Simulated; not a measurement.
# ZrGeSe: structure and electronic properties, part 2 of 3

Aim: for ZrGeSe, relax cell and atoms, compute bands, density of states and charges and compare with the cell as listed.

DFT PBEsol, scalar-relativistic, plane waves, PAW. Earlier steps stand in the parts before.

### Step 3. Full relaxation

input.yaml reads:

```yaml
crystal:
  lattice:
    - [3.706, 0.0, 0.0]
    - [0.0, 3.706, 0.0]
    - [0.0, 0.0, 8.271]
  atoms:
    - { symbol: Zr, position: [0.0, 0.5, 0.263] }
    - { symbol: Zr, position: [0.5, 0.0, 0.737] }
    - { symbol: Ge, position: [0.0, 0.0, 0.0] }
    - { symbol: Ge, position: [0.5, 0.5, 0.0] }
    - { symbol: Se, position: [0.0, 0.5, 0.62] }
    - { symbol: Se, position: [0.5, 0.0, 0.38] }
basis:
  ecutwfc: 420
kpoints:
  mp_grid: { grid: [10, 10, 4] }
hamiltonian:
  xc: pbesol
scf:
  occupations: { method: gaussian, width: 0.1 }
output:
  forces: true
  stress: true
  eigenvalues: true
  write_density: true
  write_potential: true
  elf: true
  volumetric_format: npy
relax:
  adjacent_minimum: "off"
  f_tol: 0.005
  max_steps: 80
  cell: { stress_tol: 0.05 }
```

On the command line:

```sh
> dft run input.yaml --threads 1 --pin off --max-ram 2560MiB --backend cpu --events-out ev --progress --plain --runs-dir out
```

The program printed:

```text
Warning: RAYON_NUM_THREADS=1 ignored (pool sized by the plan → 1); use --threads N
Engine: dft, aarch64-unknown-linux-gnu
Pseudopotentials: kind: paw
Pseudopotential: Zr, paw, valence charge 12, recommended cutoff 420 eV (normal), Zr.paw
Pseudopotential: Ge, paw, valence charge 14, recommended cutoff 420 eV (normal), Ge.paw
Pseudopotential: Se, paw, valence charge 16, recommended cutoff 420 eV (normal), Se.paw
Functional definition: PBEsol
  exchange = pbesol_x
  correlation = pbesol_c
Crystal: 6 atoms, lattice volume = 113.598 Å³
Basis set: ecut = 420 eV, 2219 PW (Γ), exchange–correlation on 50×50×120 points (8 copies of the dense FFT grid, shifted against one another)
Bands: 51, of which v1, the nominal top of the filled ones, is band 42 counted from 1 (41 counted from 0)
Symmetry: 16 space group operations
Space group: P4/nmm (ITA 129), of the structure as read, at distance tolerance 4.8e-5 Å
k-points: 63 of 400
Non-local potential: Zr, projectors of the file, l = 0: 3, l = 1: 2, l = 2: 2, l = 3: 2
Non-local potential: Ge, projectors of the file, l = 0: 2, l = 1: 2, l = 2: 3, l = 3: 1
Non-local potential: Se, projectors of the file, l = 0: 2, l = 1: 2, l = 2: 3, l = 3: 1
PAW form: soft (Blöchl's): semilocal exchange-correlation on the pseudo side does not see the compensation charge
PAW frozen core: Zr, regenerated for the run's functional, and the local potential with it (the file was generated under x = pbe(κ = 0.804, μ = 0.2195149727645171), c = pbe(β = 0.06672455060314922))
PAW frozen core: Ge, regenerated for the run's functional, and the local potential with it (the file was generated under x = pbe(κ = 0.804, μ = 0.2195149727645171), c = pbe(β = 0.06672455060314922))
PAW frozen core: Se, regenerated for the run's functional, and the local potential with it (the file was generated under x = pbe(κ = 0.804, μ = 0.2195149727645171), c = pbe(β = 0.06672455060314922))
PAW one-centre angular grid: Zr, 590 points (default); XC on 64 Gauss nodes
PAW one-centre angular grid: Ge, 590 points (default); XC on 64 Gauss nodes
PAW one-centre angular grid: Se, 590 points (default); XC on 64 Gauss nodes
Initial density: superposition of atomic densities (neutral atoms: chi_scale 0, normalization atom), corrected by the library's trained network
Initial wavefunctions: pseudopotential atomic-orbital guess
Functional: x = pbesol(κ = 0.804, μ = 0.12345679012345678), c = pbesol(β = 0.046)
SCF iter   1: F=—  HF=-27619.513754 eV  |F-HF|=—  |Δ(HF+E_count)|=         —  Δρ=4.57e-3  dr2=3.78e-2  ethr=1.77e-3  ⟨swp⟩=6.3  Hψ=12210  notcnv=0
preconditioner: auto → Kerker (q_TF=auto, 2.594 Å⁻¹)  [metal: Δε(μ)=0.044 eV  Ē_g=7.944 eV  σ=0.100 eV  W_gap=0.23  n_scr=38 (ndim 8)  ℏωp=18.4 eV  f_vac=0.000  D(μ)=1.35/eV (n_scr^D=2)]
SCF iter   2: F=—  HF=-27619.510039 eV  |F-HF|=—  |Δ(HF+E_count)|=   3.72e-3  Δρ=2.45e-3  dr2=1.16e-2  ethr=4.50e-5  ⟨swp⟩=2.0  Hψ=5845  notcnv=0
SCF iter   3: F=—  HF=-27619.510155 eV  |F-HF|=—  |Δ(HF+E_count)|=   1.16e-4  Δρ=9.54e-4  dr2=3.46e-3  ethr=1.38e-5  ⟨swp⟩=1.9  Hψ=3188  notcnv=0
SCF iter   4: F=—  HF=-27619.509876 eV  |F-HF|=—  |Δ(HF+E_count)|=   2.79e-4  Δρ=2.78e-4  dr2=5.85e-4  ethr=4.12e-6  ⟨swp⟩=2.7  Hψ=4311  notcnv=0
SCF iter   5: F=—  HF=-27619.509781 eV  |F-HF|=—  |Δ(HF+E_count)|=   9.50e-5  Δρ=1.79e-4  dr2=1.31e-4  ethr=6.97e-7  ⟨swp⟩=2.0  Hψ=4390  notcnv=0
SCF iter   6: F=—  HF=-27619.509764 eV  |F-HF|=—  |Δ(HF+E_count)|=   1.69e-5  Δρ=7.09e-5  dr2=7.84e-6  ethr=1.56e-7  ⟨swp⟩=2.0  Hψ=3648  notcnv=0
SCF iter   7: F=—  HF=-27619.509766 eV  |F-HF|=—  |Δ(HF+E_count)|=   1.56e-6  Δρ=1.98e-5  dr2=4.13e-7  ethr=9.33e-9  ⟨swp⟩=2.0  Hψ=5608  notcnv=0
SCF iter   8: F=-27619.509766 eV  HF=-27619.509766 eV  |F-HF|=3.69e-8  |Δ(HF+E_count)|=   3.06e-8  Δρ=4.33e-6  dr2=2.58e-8  ethr=1.19e-10  ⟨swp⟩=12.0  Hψ=22953  notcnv=0
SCF 1 converged in 8 iterations: F = -27619.509766 eV  dr2 = 2.58e-8
  Residual-converged pass: ⟨swp⟩=1.0  Hψ=3466  notcnv=0  max |occ|·‖R‖ = 7.0e-9 eV (tolerance 1.0e-8 eV)  dr2=2.58e-8  dr2_onsite=3.52e-8  max |Δocc| = 5.3e-11
relax step   1: F+E_penalty+E_count = -27619.50976589 eV  Δ(F+E_penalty+E_count) = +0.000e0 eV  max|allowed force component| = 4.210e-2 eV/Å  Δτ_max = 0.0000 Å  P = -1.635 GPa  Ω = 113.598 Å³  (8 SCF iters, dr2 threshold 1.00e-7 eV, accepted)
Crystal: 6 atoms, lattice volume = 110.183 Å³
Basis set: ecut = 420 eV, 2147 PW (Γ), exchange–correlation on 50×50×120 points (8 copies of the dense FFT grid, shifted against one another)
Initial density: handed on by an earlier stage of this run
Initial wavefunctions: those handed on with the density
iter 1 solved again at ethr=5.02e-5 eV; its pass at ethr=3.10e-3 eV (dr2=4.22e-2 eV) is discarded
SCF iter   1: F=—  HF=-27619.517790 eV  |F-HF|=—  |Δ(HF+E_count)|=         —  Δρ=3.17e-3  dr2=4.21e-2  ethr=5.02e-5  ⟨swp⟩=1.0  Hψ=13977  notcnv=0
preconditioner: auto → Kerker (q_TF=auto, 2.608 Å⁻¹)  [metal: Δε(μ)=0.084 eV  Ē_g=8.122 eV  σ=0.100 eV  W_gap=0.40  n_scr=38 (ndim 8)  ℏωp=18.7 eV  f_vac=0.000  D(μ)=1.27/eV (n_scr^D=2)]
SCF iter   2: F=—  HF=-27619.512055 eV  |F-HF|=—  |Δ(HF+E_count)|=   5.74e-3  Δρ=1.56e-3  dr2=1.60e-2  ethr=5.01e-5  ⟨swp⟩=1.3  Hψ=3244  notcnv=0
SCF iter   3: F=—  HF=-27619.509424 eV  |F-HF|=—  |Δ(HF+E_count)|=   2.63e-3  Δρ=6.09e-4  dr2=3.35e-3  ethr=1.90e-5  ⟨swp⟩=2.0  Hψ=3606  notcnv=0
SCF iter   4: F=—  HF=-27619.508940 eV  |F-HF|=—  |Δ(HF+E_count)|=   4.84e-4  Δρ=3.13e-4  dr2=4.58e-4  ethr=3.99e-6  ⟨swp⟩=2.1  Hψ=4691  notcnv=0
SCF iter   5: F=—  HF=-27619.508836 eV  |F-HF|=—  |Δ(HF+E_count)|=   1.03e-4  Δρ=1.33e-4  dr2=3.81e-5  ethr=5.46e-7  ⟨swp⟩=2.0  Hψ=5722  notcnv=0
SCF iter   6: F=—  HF=-27619.508830 eV  |F-HF|=—  |Δ(HF+E_count)|=   6.48e-6  Δρ=3.99e-5  dr2=3.33e-6  ethr=4.54e-8  ⟨swp⟩=2.0  Hψ=4721  notcnv=0
SCF iter   7: F=—  HF=-27619.508829 eV  |F-HF|=—  |Δ(HF+E_count)|=   1.23e-6  Δρ=2.27e-5  dr2=6.11e-7  ethr=7.14e-10  ⟨swp⟩=9.8  Hψ=26023  notcnv=0
SCF iter   8: F=-27619.508828 eV  HF=-27619.508828 eV  |F-HF|=1.84e-8  |Δ(HF+E_count)|=   2.10e-7  Δρ=6.27e-6  dr2=7.02e-8  ethr=7.14e-10  ⟨swp⟩=7.8  Hψ=19181  notcnv=0
SCF 2 converged in 8 iterations: F = -27619.508828 eV  dr2 = 7.02e-8
relax step   2: F+E_penalty+E_count = -27619.50882842 eV  Δ(F+E_penalty+E_count) = +9.375e-4 eV  max|allowed force component| = 4.511e-2 eV/Å  Δτ_max = 0.0087 Å  P = +1.965 GPa  Ω = 110.183 Å³  energy of the carried Pulay correction = +6.004e-4 eV  (8 SCF iters, dr2 threshold 6.00e-7 eV, rejected (line search))
Crystal: 6 atoms, lattice volume = 112.182 Å³
iter 1 solved again at ethr=1.76e-5 eV; its pass at ethr=3.10e-3 eV (dr2=1.48e-2 eV) is discarded
SCF iter   1: F=—  HF=-27619.522777 eV  |F-HF|=—  |Δ(HF+E_count)|=         —  Δρ=1.90e-3  dr2=1.50e-2  ethr=1.76e-5  ⟨swp⟩=1.1  Hψ=13052  notcnv=0
preconditioner: auto → Kerker (q_TF=auto, 2.600 Å⁻¹)  [metal: Δε(μ)=0.038 eV  Ē_g=8.076 eV  σ=0.100 eV  W_gap=0.21  n_scr=38 (ndim 8)  ℏωp=18.6 eV  f_vac=0.000  D(μ)=1.25/eV (n_scr^D=2)]
SCF iter   2: F=—  HF=-27619.520720 eV  |F-HF|=—  |Δ(HF+E_count)|=   2.06e-3  Δρ=9.54e-4  dr2=5.88e-3  ethr=1.76e-5  ⟨swp⟩=1.3  Hψ=3244  notcnv=0
SCF iter   3: F=—  HF=-27619.519770 eV  |F-HF|=—  |Δ(HF+E_count)|=   9.50e-4  Δρ=3.58e-4  dr2=1.14e-3  ethr=7.00e-6  ⟨swp⟩=2.0  Hψ=3681  notcnv=0
SCF iter   4: F=—  HF=-27619.519620 eV  |F-HF|=—  |Δ(HF+E_count)|=   1.50e-4  Δρ=1.77e-4  dr2=1.46e-4  ethr=1.36e-6  ⟨swp⟩=2.1  Hψ=4695  notcnv=0
SCF iter   5: F=—  HF=-27619.519583 eV  |F-HF|=—  |Δ(HF+E_count)|=   3.66e-5  Δρ=7.58e-5  dr2=1.43e-5  ethr=1.73e-7  ⟨swp⟩=2.0  Hψ=5729  notcnv=0
SCF iter   6: F=—  HF=-27619.519582 eV  |F-HF|=—  |Δ(HF+E_count)|=   9.90e-7  Δρ=2.30e-5  dr2=1.18e-6  ethr=1.70e-8  ⟨swp⟩=2.0  Hψ=4737  notcnv=0
SCF iter   7: F=—  HF=-27619.519582 eV  |F-HF|=—  |Δ(HF+E_count)|=   1.70e-7  Δρ=1.31e-5  dr2=1.92e-7  ethr=1.40e-9  ⟨swp⟩=2.0  Hψ=4724  notcnv=0
SCF iter   8: F=—  HF=-27619.519582 eV  |F-HF|=—  |Δ(HF+E_count)|=   1.36e-7  Δρ=4.19e-6  dr2=3.26e-8  ethr=2.29e-10  ⟨swp⟩=2.0  Hψ=5658  notcnv=0
SCF iter   9: F=—  HF=-27619.519582 eV  |F-HF|=—  |Δ(HF+E_count)|=  7.86e-10  Δρ=1.51e-6  dr2=3.11e-9  ethr=3.88e-11  ⟨swp⟩=2.0  Hψ=3943  notcnv=0
SCF iter  10: F=—  HF=-27619.519582 eV  |F-HF|=—  |Δ(HF+E_count)|=  4.11e-10  Δρ=2.59e-7  dr2=1.11e-10  ethr=3.70e-12  ⟨swp⟩=2.0  Hψ=4080  notcnv=0
SCF iter  11: F=-27619.519582 eV  HF=-27619.519582 eV  |F-HF|=7.28e-12  |Δ(HF+E_count)|=  1.46e-11  Δρ=8.91e-8  dr2=8.20e-12  ethr=1.00e-12  ⟨swp⟩=5.0  Hψ=13846  notcnv=0
SCF 3 converged in 11 iterations: F = -27619.519582 eV  dr2 = 8.20e-12
relax step   3: F+E_penalty+E_count = -27619.51958230 eV  Δ(F+E_penalty+E_count) = -9.816e-3 eV  max|allowed force component| = 1.106e-2 eV/Å  Δτ_max = 0.0029 Å  P = -0.208 GPa  Ω = 112.182 Å³  energy of the carried Pulay correction = +2.467e-4 eV  (11 SCF iters, accepted)
[... 11 lines left out ...]
relax step   4: F+E_penalty+E_count = -27619.51985283 eV  Δ(F+E_penalty+E_count) = -2.705e-4 eV  max|allowed force component| = 2.630e-3 eV/Å  Δτ_max = 0.0016 Å  P = +0.022 GPa  Ω = 111.982 Å³  energy of the carried Pulay correction = +2.818e-4 eV  (6 SCF iters, dr2 threshold 1.94e-7 eV, accepted)
[... 10 lines left out ...]
relax step   5: F+E_penalty+E_count = -27619.51985226 eV  Δ(F+E_penalty+E_count) = +5.780e-7 eV  max|allowed force component| = 6.473e-3 eV/Å  Δτ_max = 0.0007 Å  P = -0.009 GPa  Ω = 112.015 Å³  energy of the carried Pulay correction = +2.760e-4 eV  (6 SCF iters, dr2 threshold 8.99e-9 eV, accepted)
[... 9 lines left out ...]
relax step   6: F+E_penalty+E_count = -27619.51985752 eV  Δ(F+E_penalty+E_count) = -5.262e-6 eV  max|allowed force component| = 1.511e-4 eV/Å  Δτ_max = 0.0003 Å  P = -0.000 GPa  Ω = 112.007 Å³  energy of the carried Pulay correction = +2.774e-4 eV  (6 SCF iters, dr2 threshold 2.62e-9 eV, accepted)
Initial wavefunctions: pseudopotential atomic-orbital guess (no wavefunctions were taken with the density)
iter 1 solved again at ethr=8.27e-9 eV; its pass at ethr=3.10e-3 eV (dr2=6.95e-6 eV) is discarded
SCF iter   1: F=—  HF=-27619.519585 eV  |F-HF|=—  |Δ(HF+E_count)|=         —  Δρ=1.20e-5  dr2=2.33e-8  ethr=8.27e-9  ⟨swp⟩=3.3  Hψ=21090  notcnv=0
SCF iter   2: F=—  HF=-27619.519587 eV  |F-HF|=—  |Δ(HF+E_count)|=   1.28e-6  Δρ=7.56e-6  dr2=1.98e-8  ethr=2.78e-11  ⟨swp⟩=2.0  Hψ=5833  notcnv=0
SCF iter   3: F=—  HF=-27619.519587 eV  |F-HF|=—  |Δ(HF+E_count)|=   1.11e-8  Δρ=2.69e-6  dr2=2.61e-9  ethr=2.35e-11  ⟨swp⟩=2.4  Hψ=4280  notcnv=0
SCF iter   4: F=—  HF=-27619.519587 eV  |F-HF|=—  |Δ(HF+E_count)|=  2.04e-10  Δρ=4.57e-7  dr2=1.93e-10  ethr=3.10e-12  ⟨swp⟩=2.7  Hψ=5908  notcnv=0
SCF iter   5: F=-27619.519587 eV  HF=-27619.519587 eV  |F-HF|=2.18e-11  |Δ(HF+E_count)|=  2.18e-11  Δρ=1.16e-7  dr2=1.81e-11  ethr=1.00e-12  ⟨swp⟩=5.2  Hψ=14190  notcnv=0
SCF 7 converged in 5 iterations: F = -27619.519587 eV  dr2 = 1.81e-11
relax step   7: F+E_penalty+E_count = -27619.51958664 eV  Δ(F+E_penalty+E_count) = +2.709e-4 eV  max|allowed force component| = 1.451e-4 eV/Å  Δτ_max = 0.0000 Å  P = -0.000 GPa  Ω = 112.007 Å³  stress off target by 3.75e-4 GPa  SCF on the basis re-selected at this cell (its energy is not comparable with the rows above)  (5 SCF iters)
basis re-selected at this cell: Δ(F+E_penalty+E_count) = +2.709e-4 eV, ΔP = +0.000 GPa vs the last step (what re-selecting the basis moved, of the pressure what is left beyond the Pulay correction that the steps carried, after the strain that the cell walked since its last selection, with what the two solves' SCF thresholds leave and, on support functions, any second-order correction that the steps lacked; it is no measure of the basis error at this ecutwfc). This SCF's stress stands 3.75e-4 GPa from its target on what of the cell is left free (relax.cell.stress_tol is 5.00e-2 GPa) and its largest allowed force component is 1.45e-4 eV/Å (relax.f_tol is 5.00e-3 eV/Å): within both
SCF converged after 5 iterations
Free energy (F): -27619.519587 eV
Harris-Foulkes:  -27619.519587 eV  (|F-HF|=2.18e-11)
Internal energy: -27619.513348 eV  (E = F + TS)
E sigma→0 (E₀):  -27619.516467 eV
Entropy (-TS):   -0.006239 eV (-1.040 meV/atom)
Fermi energy:    14.286718 eV
--- Per-component energies (eV) ---
  E_band       = -952.210355
  E_kinetic    = 1134.574144
  E_local      = -9576.883713  (includes V_loc(G=0)·N_el)
  E_nonlocal   = -183.145161
  E_hartree    = 4370.856136
  E_xc         = -684.006456
  E_vxc        = -715.036817  (∫ρ·V_xc dr)
  E_paw        = -13493.759985  (= ΣΔE_a)
  E_vpaw       = -353.430717  (= ΣTr[D̂ρ^β])
  E_aug_tail   = -0.000608  (compensation charges beyond the density's cutoff)
  E_ewald      = -9191.331919
  E_core_change = 4.184214  (= ΣΔE_core)
  E_smearing   = -0.006239  (= −TS)
  E_closure    = -0.000000  (closes the sum)
  Σ components = -27619.519587   (vs F -27619.519587, Δ=0.00e0)
--- Forces (eV/Å), atoms counted from 1 ---
  atom   1  Zr    -0.00000000    -0.00000000    -0.00003862
  atom   2  Zr     0.00000000     0.00000000     0.00003862
  atom   3  Ge     0.00000000    -0.00000000    -0.00000000
  atom   4  Ge    -0.00000000     0.00000000     0.00000000
  atom   5  Se     0.00000000    -0.00000000     0.00014507
  atom   6  Se    -0.00000000     0.00000000    -0.00014507
  max |Σ_I F_I| component: 3.50e-18 eV/Å
--- Stress (GPa, compression-positive) ---
       -0.000063      -0.000000      -0.000000
       -0.000000      -0.000063      -0.000000
       -0.000000      -0.000000      -0.000375
  P = ⅓ Tr σ = -0.0002 GPa (-0.002 kbar)
--- Band table (eV; the first three rows and the last of 63) ---
  k-point 0: bands = ["-35.2763", "-35.2762", "-34.1419", "-34.1396", "-34.1340", "-34.1328", "-34.1223", "-34.1223", "-34.1197", "-34.1197", "-34.1171", "-34.1164", "-13.3986", "-13.3586", "-13.3143", "-13.3143", "-13.3140", "-13.3140", "-10.5444", "-10.4260", "-10.3033", "-10.2755", "-10.2755", "-10.2032", "-10.1777", "-10.1777", "-10.1304", "-10.0965", "-0.8557", "0.6808", "2.0318", "8.6617", "9.1453", "10.2353", "10.4930", "10.4930", "11.5827", "11.5827", "11.9839", "12.5157", "12.5157", "13.4031", "13.9613", "14.4459", "15.3689", "15.5088", "15.5518", "15.5518", "17.0714", "18.1252", "18.1252"]
  k-point 1: bands = ["-35.2764", "-35.2761", "-34.1419", "-34.1396", "-34.1340", "-34.1328", "-34.1223", "-34.1223", "-34.1197", "-34.1197", "-34.1171", "-34.1164", "-13.3941", "-13.3631", "-13.3163", "-13.3163", "-13.3120", "-13.3120", "-10.5444", "-10.4261", "-10.3033", "-10.2755", "-10.2755", "-10.2032", "-10.1777", "-10.1777", "-10.1304", "-10.0965", "-0.8211", "0.5937", "2.0885", "8.2088", "9.9679", "10.2584", "10.5202", "10.5202", "11.5059", "11.5059", "11.8727", "12.5562", "12.5562", "12.6763", "14.1634", "14.6610", "15.3825", "15.4941", "15.6742", "15.6742", "16.8876", "17.9035", "17.9035"]
  k-point 2: bands = ["-35.2765", "-35.2760", "-34.1419", "-34.1396", "-34.1340", "-34.1328", "-34.1223", "-34.1223", "-34.1197", "-34.1197", "-34.1171", "-34.1164", "-13.3876", "-13.3698", "-13.3172", "-13.3172", "-13.3112", "-13.3112", "-10.5444", "-10.4262", "-10.3033", "-10.2755", "-10.2755", "-10.2032", "-10.1777", "-10.1777", "-10.1304", "-10.0965", "-0.7835", "0.5084", "2.1405", "7.9910", "10.2831", "10.5505", "10.5505", "11.1373", "11.4288", "11.4311", "11.4311", "11.7714", "12.5915", "12.5915", "14.3693", "14.9735", "15.4011", "15.4744", "15.8179", "15.8179", "16.5131", "17.6697", "17.6697"]
  k-point 62: bands = ["-35.2607", "-35.2607", "-34.1377", "-34.1377", "-34.1319", "-34.1319", "-34.1229", "-34.1229", "-34.1196", "-34.1196", "-34.1168", "-34.1168", "-13.4540", "-13.4540", "-13.4530", "-13.4530", "-13.3390", "-13.3390", "-10.4123", "-10.4123", "-10.2950", "-10.2950", "-10.2845", "-10.2845", "-10.1692", "-10.1692", "-10.1277", "-10.1277", "0.6506", "0.6506", "6.0764", "6.0764", "8.0741", "8.0741", "8.1309", "8.1309", "10.6005", "10.6005", "10.7820", "10.7820", "11.9876", "11.9876", "15.5521", "15.5521", "16.9793", "16.9793", "17.1486", "17.1486", "17.5958", "17.5958", "18.8920"]
--- Relaxed structure (6 steps of the walk, 5 accepted, 1 SCFs on fresh bases) ---
  F+E_penalty+E_count = -27619.51958664 eV   max|allowed force component| = 1.451e-4 eV/Å   (the final SCF, on the basis selected at the relaxed cell)
  cell:  # Å, volume = 112.0071 Å³
    - [3.6805649358621837, -3.684367638375694e-35, -1.427691915249129e-33]
    - [-3.3159308745381246e-34, 3.6805649358621837, -7.368735276751387e-34]
    - [-2.5490410998819527e-33, -1.6445442383705e-33, 8.268306737491184]
  atoms:
    - { symbol: Zr, position: [-2.5442866686513977e-35, 0.5, 0.26309916907712677] }
    - { symbol: Zr, position: [0.5, 8.552847072295026e-50, 0.7369008309228733] }
    - { symbol: Ge, position: [-2.1220224820628047e-34, 1.3297259340986831e-56, -1.629973353972996e-34] }
    - { symbol: Ge, position: [0.5, 0.5, 2.561386699100422e-34] }
    - { symbol: Se, position: [2.084127883505666e-34, 0.5, 0.6199509357955278] }
    - { symbol: Se, position: [0.5, 2.1382117680737565e-50, 0.3800490642044723] }
```

Run time: 3.3 min. Hardware: 1 thread of Arm Neoverse V1, shared host; peak memory 0.58 GiB.

Step by step:

```csv
step,energy from step 1 (eV/cell),largest force component (eV/Å),pressure (GPa),volume (Å³)
1,0.0000,0.0421,-1.63,113.60
2,0.0009,0.0451,1.96,110.18
3,-0.0098,0.0111,-0.21,112.18
4,-0.0101,0.0026,0.02,111.98
5,-0.0101,0.0065,-0.01,112.01
6,-0.0101,0.0002,0.00,112.01
7,-0.0098,0.0001,0.00,112.01
```

Step 1 is the start. Step 7 repeats the geometry before it on a plane-wave basis chosen anew for that cell, so its energy need not be comparable with the rows above. Step 2 was tried and not accepted.

|  | before | after | change |
| --- | --- | --- | --- |
| a (Å) | 3.706 | 3.681 | -0.7 % |
| b (Å) | 3.706 | 3.681 | -0.7 % |
| c (Å) | 8.271 | 8.268 | 0.0 % |
| volume (Å³/atom) | 18.93 | 18.67 | -1.4 % |
| shortest distance (Å) | 2.621 | 2.603 | -0.7 % |
| space group (0.01 Å) | P4/nmm | P4/nmm | same |

Forces and stress were held to the start's 16 operations: a distortion of lower symmetry was not tested.

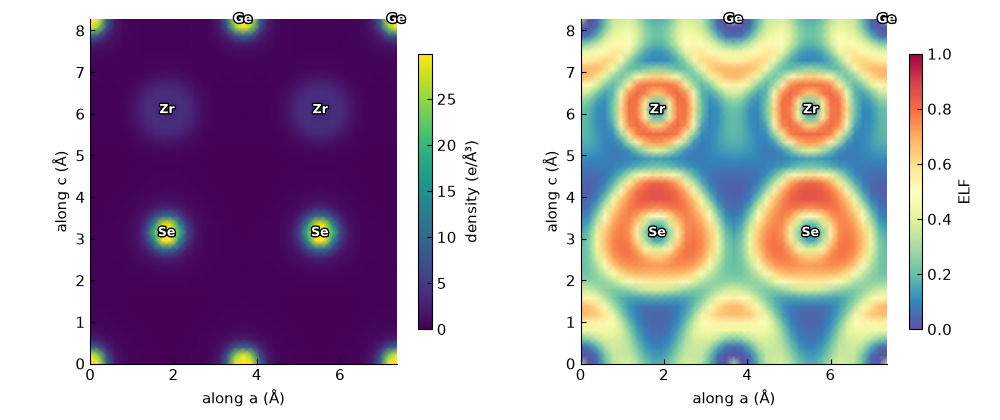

Density (left) and ELF (right) in a lattice plane of the grid's cell (edges 3.68 and 8.27 Å, at 0.000 of the third edge), which holds Zr and Ge and Se. Only atoms in the plane are labelled; the density scale stops at 29.91 e/Å³. Both are smooth fields of the valence electrons: close to the nuclei they are not physical.

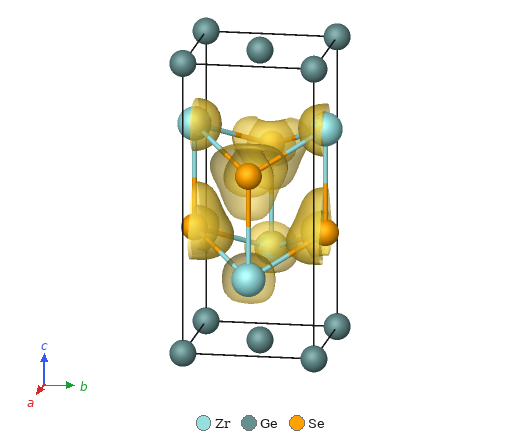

Surface of ELF = 0.75, drawn in one cell.

The highest ELF values outside the cores: 0.85 on the Se–Zr line, 1.0 Å from Se; 0.81 in the shell around Se, 0.8 Å from Se; 0.68 beside Ge, off the lines to its neighbours, 1.4 Å from Ge.

[end of part 2 of 3]
